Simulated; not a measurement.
## Run report: Ti2O3, single-point calculation

- system: Ti2O3
- method: RKS r2SCAN-D4/def2-TZVPD

The geometry comes from this level: PBE-D4/def2-SVP.

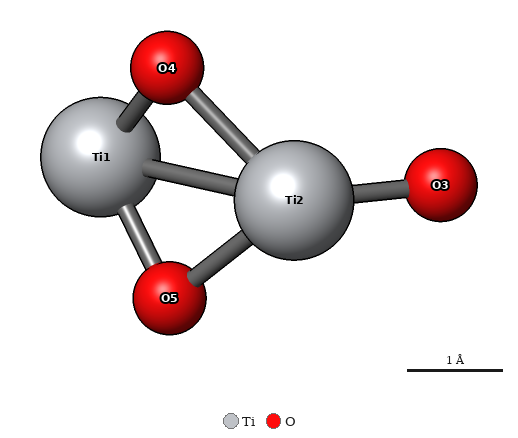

Fig. 1: The structure as given in the input (ball-and-stick view, seen at a tilt; atoms are numbered from 1 in the order of the input). Sticks mark near contacts. Bond lengths as drawn: O–Ti 1.62 to 1.95 Å and Ti–Ti 2.58 Å.

## Input
```yaml
crystal:
  periodic: [false, false, false]
  atoms:
    - {symbol: Ti, position_ang: [0.842879, -1.448734, 0.049779]}
    - {symbol: Ti, position_ang: [-0.257228, 0.882662, -0.081366]}
    - {symbol: O, position_ang: [-1.829559, 1.168191, 0.189600]}
    - {symbol: O, position_ang: [0.869857, -0.115301, 1.153861]}
    - {symbol: O, position_ang: [0.374050, -0.486818, -1.311874]}
basis:
  gaussian: {orbitals: def2-TZVPD, initial_orbitals: start.molden}
hamiltonian: {xc: r2scan, dispersion: d4}
scf: {omitted_lower_state_checks: [starts]}
output: {orbitals: {seedname: orbitals}}
```

Run as:
```bash
dft run in.yaml --threads 4 --pin off --events-out ev --progress --plain --max-ram 4787MiB
```

## Log
```
Functional definition: r2SCAN
  name "r2SCAN"
  cite "Furness, Kaplan, Ning, Perdew & Sun, J. Phys. Chem. Lett. 11, 8208 (2020) doi:10.1021/acs.jpclett.0c02405"
  cite "Furness, Kaplan, Ning, Perdew & Sun, J. Phys. Chem. Lett. 11, 9248 (2020) doi:10.1021/acs.jpclett.0c03077"
  parent r2scan
  parameter k0 = 0.174
  parameter k1 = 0.065
  parameter a1 = 4.9479
  exchange = r2scan_x(k0 = k0, k1 = k1, a1 = a1)
  correlation = r2scan_c
these checks for a lower state are left out or cut short: starts
1404 factors; their error is unknown
mean field evaluation 1: about -52374.1548 eV, gradient 1.0e1 eV
mean field evaluation 2: about -52374.3489 eV, gradient 2.7e-1 eV
mean field evaluation 4: about -52374.3272 eV, gradient 1.7e-1 eV
mean field evaluation 8: about -52374.3272 eV, gradient 2.3e-5 eV
mean field -52374.32721175 eV, -1924.7210244379 hartree, gradient 2.3e-5 eV, S^2 0.000000; 0 other end points of the search recorded, 0 dependent functions left out
reference -52374.32722939 eV, -1924.7210250862 hartree; 34, 34 occupied and 182, 182 virtual orbitals, 1404 factors
Total energy: -52374.36260146 eV, -1924.7223249858 hartree
Checks for a lower state left out: starts
```

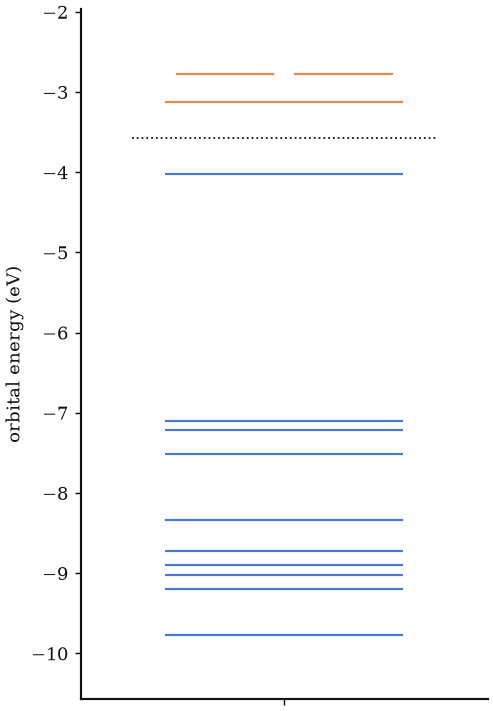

Fig. 2: Orbital energies near the frontier; the dotted line parts filled from empty levels, and levels within 0.02 eV of each other stand side by side. Highest filled −4.03 eV, lowest empty −3.13 eV, 0.90 eV apart.

## Key numbers

```json
{"quantity": "outcome", "value": "converged"}
{"quantity": "total energy", "value": "−52374.3626 eV"}
{"quantity": "mean-field energy", "value": "−52374.3272 eV"}
{"quantity": "dispersion energy", "value": "−0.0354 eV"}
{"quantity": "SCF solution under orbital rotations", "value": "stable"}
{"quantity": "HOMO", "value": "−4.03 eV"}
{"quantity": "LUMO", "value": "−3.13 eV"}
{"quantity": "hardware", "value": "4 threads of Intel Xeon @ 2.50GHz, 31 GiB of memory available, shared host"}
{"quantity": "wall time", "value": "7.5 s (CPU time 26 s)"}
{"quantity": "peak memory", "value": "0.39 GiB"}
```
